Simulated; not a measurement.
# The band structure of BAs

BAs, hexagonal, space group P6₃mc (No. 186), a = 3.329 Å and c = 5.514 Å. These bands were computed with LDA (a plane-wave cutoff of 420 eV and 9 × 9 × 6 k-points). Dots are the computed points. Zero is the top of the valence band.

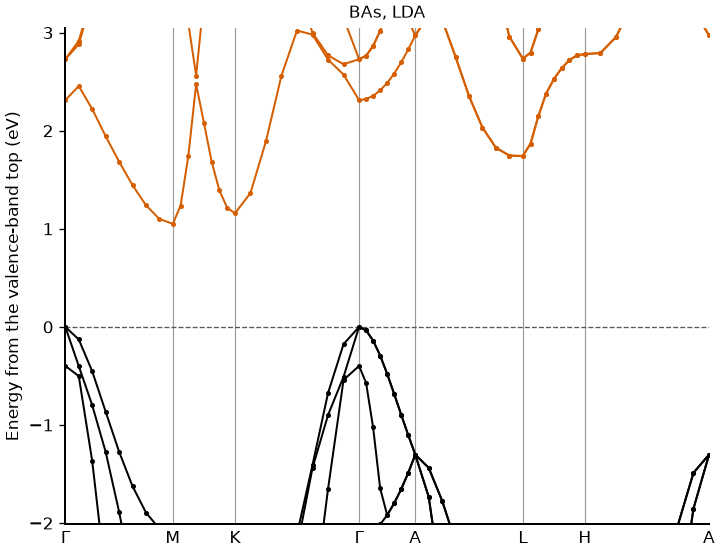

Along this path the valence-band top lies at Γ and the conduction-band bottom at M. The gap between them is 1.05 eV and indirect; the smallest vertical gap is 2.31 eV, at Γ. Gaps from LDA tend to fall short of measured ones, often by a third or more. Spin–orbit coupling isn't included. BAs normally takes another structure (F4̄3m).

Measured cost of the runs behind these results (LDA, BAs, 4 atoms, k-mesh 9×9×6, cutoff 420 eV), all on 2 threads of Intel Xeon 6975P-C (Granite Rapids), shared host:

| run | dense mesh | wall time |
| --- | --- | --- |
| cell relaxation | – | 7.8 s |
| SCF, dense-mesh levels and bands, from a saved state | 21×21×10 | 10 s |
